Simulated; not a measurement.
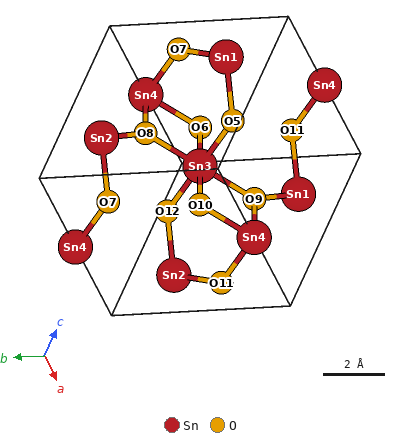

**Figure 1.** The input geometry (ball-and-stick view of the cell of the calculation, seen at an oblique angle; atoms are numbered from 1 in the order of the input). Near neighbours in the crystal (not all of them lie inside the picture): Sn has 6 O at 2.11 to 2.16 Å; O has 3 Sn at 2.11 to 2.16 Å.

Single-point calculation, with input and output: SnO₂

System: SnO₂ (P4₂/mnm, 12 atoms in the cell).
Method: DFT, PBE, plane waves, PAW, no spin polarisation.

The structure derives from a Materials Project entry. Figures and captions count atoms from 1; the log counts them from 0 in places.

Input
```yaml
crystal:
  lattice:
    - [-3.2648152465, 3.5000934172, 3.5000934172]
    - [3.2648152465, -3.5000934172, 3.5000934172]
    - [3.2648152465, 3.5000934172, -3.5000934172]
  atoms:
    - { symbol: Sn, position: [1.0, 0.25, 0.75] }
    - { symbol: Sn, position: [0.0, 0.75, 0.25] }
    - { symbol: Sn, position: [0.5, 0.5, 0.5] }
    - { symbol: Sn, position: [0.5, 0.0, 0.0] }
    - { symbol: O, position: [0.1916699449, 0.1916699449, 0.5] }
    - { symbol: O, position: [0.6916699449, 0.75, 0.9416699449] }
    - { symbol: O, position: [0.1916699449, 0.6916699449, 1.0] }
    - { symbol: O, position: [0.3083300551, 0.75, 0.5583300551] }
    - { symbol: O, position: [0.6916699449, 0.25, 0.4416699449] }
    - { symbol: O, position: [0.3083300551, 0.25, 0.0583300551] }
    - { symbol: O, position: [0.8083300551, 0.3083300551, 0.0] }
    - { symbol: O, position: [0.8083300551, 0.8083300551, 0.5] }
basis:
  ecutwfc: 420
kpoints:
  mp_grid: { grid: [5, 5, 5] }
hamiltonian:
  xc: pbe
scf:
  occupations: { method: gaussian, width: 0.01 }
  algorithm: direct_min
output:
  forces: true
  eigenvalues: true
  stress: true
```

Hardware: 2 threads of Arm Neoverse V1, 24 GiB of memory available, shared host.

Command:
```bash
dft run input.yaml --threads 2 --pin off --max-ram 5120MiB --backend cpu --events-out ev --progress --plain --runs-dir out
```

What the program printed
```
Engine: dft, aarch64-unknown-linux-gnu
Pseudopotentials: kind: paw
Pseudopotential: Sn, paw, valence charge 14, recommended cutoff 420 eV (normal), Sn.paw
Pseudopotential: O, paw, valence charge 6, recommended cutoff 420 eV (normal), O.paw
Functional definition: PBE
  parameter kappa = 0.804
  parameter beta = 0.06672455060314922
  exchange = pbe_x(kappa = kappa, mu = beta*pi^2/3)
  correlation = pbe_c(beta = beta)
Crystal: 12 atoms, lattice volume = 159.984 Å³
Basis set: ecut = 420 eV, 3111 PW (Γ), exchange–correlation on 80×80×80 points (8 copies of the dense FFT grid, shifted against one another)
Bands: 64, of which v1, the nominal top of the filled ones, is band 52 counted from 1 (51 counted from 0)
Symmetry: 32 space group operations
Space group: P42/mnm (ITA 136), of the structure as read, at distance tolerance 5.4e-5 Å
k-points: 18 of 125
Non-local potential: Sn, projectors of the file, l = 0: 2, l = 1: 2, l = 2: 2, l = 3: 2
Non-local potential: O, projectors of the file, l = 0: 2, l = 1: 2, l = 2: 1
PAW form: soft (Blöchl's): semilocal exchange-correlation on the pseudo side does not see the compensation charge
PAW one-centre angular grid: Sn, 590 points (default); XC on 64 Gauss nodes
PAW one-centre angular grid: O, 110 points (default); XC on 64 Gauss nodes
Initial density: superposition of atomic densities (neutral atoms: chi_scale 0, normalization atom), corrected by the library's trained network
Initial wavefunctions: pseudopotential atomic-orbital guess
Functional: x = pbe(κ = 0.804, μ = 0.2195149727645171), c = pbe(β = 0.06672455060314922)
SCF iter   1: F=—  HF=-28635.684940 eV  |F-HF|=—  |Δ(HF+E_count)|=         —  Δρ=1.81e-3  dr2=2.32e-3  ethr=1.77e-3  ⟨swp⟩=6.3  Hψ=5059  notcnv=0
preconditioner: auto → Resta (q_TF=auto, 2.539 Å⁻¹)  ε∞=3.5  [insulator: Δε(μ)=0.207 eV  Ē_g=18.772 eV  σ=0.010 eV  W_gap=1.00  n_scr=46 (ndim 8)  ℏωp=29.9 eV  f_vac=0.052  D(μ)=0.00/eV (n_scr^D=0)  ε∞_Penn≈3.5]
SCF iter   2: F=—  HF=-28635.690990 eV  |F-HF|=—  |Δ(HF+E_count)|=   6.05e-3  Δρ=1.06e-3  dr2=1.07e-3  ethr=2.23e-6  ⟨swp⟩=7.2  Hψ=4587  notcnv=0  defer=19
SCF iter   3: F=—  HF=-28635.690720 eV  |F-HF|=—  |Δ(HF+E_count)|=   2.70e-4  Δρ=4.08e-4  dr2=1.64e-4  ethr=1.03e-6  ⟨swp⟩=4.6  Hψ=3054  notcnv=0  defer=7
iter 4 solved again at ethr=1.52e-9 eV; its pass at ethr=1.57e-7 eV (dr2=1.58e-6 eV) is discarded
SCF iter   4: F=—  HF=-28635.690673 eV  |F-HF|=—  |Δ(HF+E_count)|=   4.74e-5  Δρ=3.68e-5  dr2=1.86e-6  ethr=1.52e-9  ⟨swp⟩=5.1  Hψ=5833  notcnv=0  defer=3
SCF iter   5: F=—  HF=-28635.690672 eV  |F-HF|=—  |Δ(HF+E_count)|=   1.19e-6  Δρ=5.41e-6  dr2=4.35e-8  ethr=1.52e-9  ⟨swp⟩=3.2  Hψ=2135  notcnv=0  defer=3
SCF iter   6: F=-28635.690672 eV  HF=-28635.690672 eV  |F-HF|=1.01e-9  |Δ(HF+E_count)|=   3.15e-9  Δρ=1.22e-6  dr2=1.27e-9  ethr=4.18e-11  ⟨swp⟩=4.1  Hψ=3191  notcnv=0  defer=2
SCF 1 converged in 6 iterations: F = -28635.690672 eV  dr2 = 1.27e-9
  Residual-converged pass: ⟨swp⟩=2.6  Hψ=2166  notcnv=0  max |occ|·‖R‖ = 6.4e-6 eV (tolerance 6.7e-6 eV)  dr2=1.25e-9  dr2_onsite=3.75e-10  max |Δocc| = 3.1e-52
  greatest PAW one-centre occupation: 0.995 electrons in one spin orbital (limit 2), on the Sn atom at site 1 (counted from 0), in its partial waves of l = 2
```

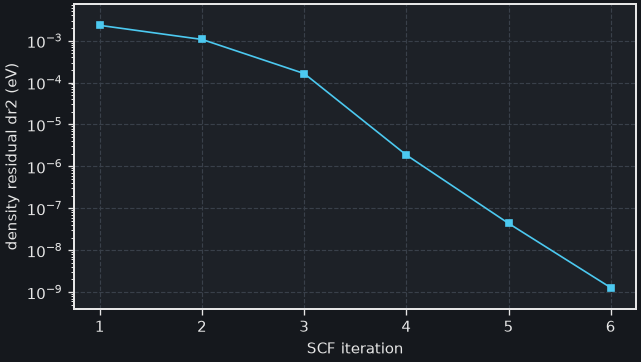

**Figure 2.** Convergence of the self-consistent field: density residual dr2 against the SCF iteration. The residual falls at every step.

```
SCF converged after 6 iterations
Stability not checked: this state was not tested for a lower state beside it, because a direct minimisation reached the state, and no test of it is asked (direct_minimisation; see scf.lower_state_search)
Free energy (F): -28635.690672 eV
Harris-Foulkes:  -28635.690672 eV  (|F-HF|=1.01e-9)
Internal energy: -28635.690672 eV  (E = F + TS)
E sigma→0 (E₀):  -28635.690672 eV
Fermi energy:    8.011883 eV
--- Per-component energies (eV) ---
  E_band       = -393.789924
  E_kinetic    = 2142.640524
  E_local      = -6189.631824  (includes V_loc(G=0)·N_el)
  E_nonlocal   = 265.823064
  E_hartree    = 3139.532681
  E_xc         = -2103.433589
  E_vxc        = -1118.932279  (∫ρ·V_xc dr)
  E_paw        = -17852.407693  (= ΣΔE_a)
  E_vpaw       = -1772.773170  (= ΣTr[D̂ρ^β])
  E_aug_tail   = 0.019450  (compensation charges beyond the density's cutoff)
  E_ewald      = -8038.233284
  E_smearing   = -0.000000  (= −TS)
  E_closure    = 0.000000  (closes the sum)
  Σ components = -28635.690672   (vs F -28635.690672, Δ=0.00e0)
--- Forces (eV/Å), atoms counted from 1 ---
  atom   1  Sn     0.00000000     0.00000000     0.00000000
  atom   2  Sn     0.00000000     0.00000000     0.00000000
  atom   3  Sn    -0.00000000     0.00000000     0.00000000
  atom   4  Sn    -0.00000000     0.00000000     0.00000000
  atom   5  O     -0.00000000     0.00000000    -0.00107667
  atom   6  O     -0.00000000    -0.00107667    -0.00000000
  atom   7  O     -0.00000000     0.00000000    -0.00107667
  atom   8  O      0.00000000     0.00107667     0.00000000
  atom   9  O     -0.00000000    -0.00107667    -0.00000000
  atom  10  O      0.00000000     0.00107667     0.00000000
  atom  11  O      0.00000000    -0.00000000     0.00107667
  atom  12  O     -0.00000000    -0.00000000     0.00107667
  max |Σ_I F_I| component: 1.17e-17 eV/Å
--- Stress (GPa, compression-positive) ---
       -8.299448       0.000000       0.000000
        0.000000      -8.170975       0.000000
        0.000000      -0.000000      -8.170975
  P = ⅓ Tr σ = -8.2138 GPa (-82.138 kbar)
--- Band table (eV; the first three rows and the last of 18) ---
  k-point 0: bands = ["-13.0675", "-12.9363", "-12.9363", "-12.5598", "-12.5188", "-12.5188", "-12.3780", "-12.3525", "-12.3525", "-12.2828", "-12.2824", "-12.2781", "-12.2781", "-12.2402", "-12.2402", "-12.2312", "-12.1970", "-12.1970", "-12.1830", "-12.1830", "-10.4202", "-8.9582", "-8.9582", "-8.8739", "-8.8739", "-7.7821", "-7.7821", "-7.7000", "0.1879", "0.4425", "0.4425", "3.3839", "3.3839", "4.1938", "4.1938", "4.3787", "5.2403", "5.3812", "5.3812", "5.5047", "5.5047", "5.7879", "5.9653", "6.6847", "6.6847", "7.0213", "7.0213", "7.1802", "7.1802", "7.2075", "7.2075", "7.9103", "8.1135", "11.8297", "11.8297", "13.1562", "13.7995", "13.7995", "16.1332", "16.1332", "17.8302", "17.8982", "17.9910", "17.9910"]
  k-point 1: bands = ["-13.0089", "-12.9343", "-12.8892", "-12.5492", "-12.5451", "-12.4794", "-12.4194", "-12.4186", "-12.3617", "-12.2931", "-12.2772", "-12.2722", "-12.2718", "-12.2421", "-12.2404", "-12.2332", "-12.2090", "-12.2076", "-12.2068", "-12.2063", "-10.3122", "-9.0921", "-8.9619", "-8.8013", "-8.7642", "-7.8852", "-7.8055", "-7.7633", "0.3186", "0.6421", "0.7692", "3.6183", "3.6301", "3.7894", "4.2806", "4.2900", "4.4324", "5.1098", "5.3155", "5.3469", "5.3717", "5.9263", "6.2982", "6.3395", "6.4071", "6.9541", "6.9774", "7.0001", "7.1378", "7.1914", "7.2238", "7.7839", "9.2322", "11.9853", "12.1024", "13.1469", "14.3017", "14.3046", "15.8763", "16.3146", "17.0909", "17.6230", "17.9515", "18.0134"]
  k-point 2: bands = ["-12.8837", "-12.8787", "-12.7587", "-12.6433", "-12.6307", "-12.5803", "-12.4421", "-12.4294", "-12.3240", "-12.2956", "-12.2784", "-12.2649", "-12.2649", "-12.2577", "-12.2471", "-12.2407", "-12.2384", "-12.2383", "-12.2259", "-12.2253", "-9.9841", "-9.5050", "-8.8791", "-8.7606", "-8.4865", "-8.1533", "-7.8412", "-7.8310", "0.6863", "0.9256", "1.6369", "2.7855", "3.5058", "3.8819", "4.2269", "4.2997", "4.5521", "4.6013", "4.9625", "5.1545", "5.2050", "5.5019", "6.1293", "6.4634", "6.5812", "6.7117", "6.7883", "6.8902", "7.1243", "7.1803", "7.3528", "7.5641", "10.7722", "11.8553", "12.7100", "13.1029", "15.3986", "15.4161", "15.7309", "16.3033", "16.3200", "16.6638", "17.8330", "18.0187"]
  k-point 17: bands = ["-12.8835", "-12.8835", "-12.8258", "-12.8258", "-12.6319", "-12.4214", "-12.4204", "-12.4204", "-12.3461", "-12.3461", "-12.2698", "-12.2698", "-12.2525", "-12.2517", "-12.2517", "-12.2368", "-12.2198", "-12.2063", "-12.2063", "-12.2007", "-9.5407", "-9.0637", "-9.0637", "-8.8349", "-8.8349", "-8.5994", "-7.8324", "-7.8324", "0.5452", "1.7869", "2.1953", "2.1953", "3.9991", "4.1730", "4.1730", "4.4062", "4.4062", "4.6565", "5.1683", "5.1683", "5.3009", "5.3009", "5.7296", "5.7296", "6.1281", "6.8735", "6.8735", "6.9042", "6.9042", "6.9650", "7.1034", "7.1034", "11.7445", "11.7445", "12.2253", "13.4637", "15.0096", "15.0096", "16.2712", "17.1600", "17.1600", "17.6327", "17.6721", "17.6721"]
```

Key numbers

| quantity | value |
| --- | --- |
| outcome | converged |
| space group (tolerance 0.01 Å) | P4₂/mnm (136) |
| electrons treated | 104 |
| free energy | −28635.6907 eV |
| Fermi energy | 8.012 eV |
| gap on the k-point mesh | 0.20 eV |
| pressure | −8.21 GPa |
| largest force (length of the vector) | 0.001 eV/Å |
| wall time | 24 s (CPU time 47 s) |
| peak memory | 0.78 GiB |

Notes

Settings chosen away from the usual ones: scf.algorithm set to direct_min; scf.occupations.width set to 0.01 (from 0.02); kpoints.mp_grid.grid set to [5, 5, 5] (from [6, 6, 6]). These settings are looser than, or depart from, a standard set-up, so the numbers are not reference values for this system.
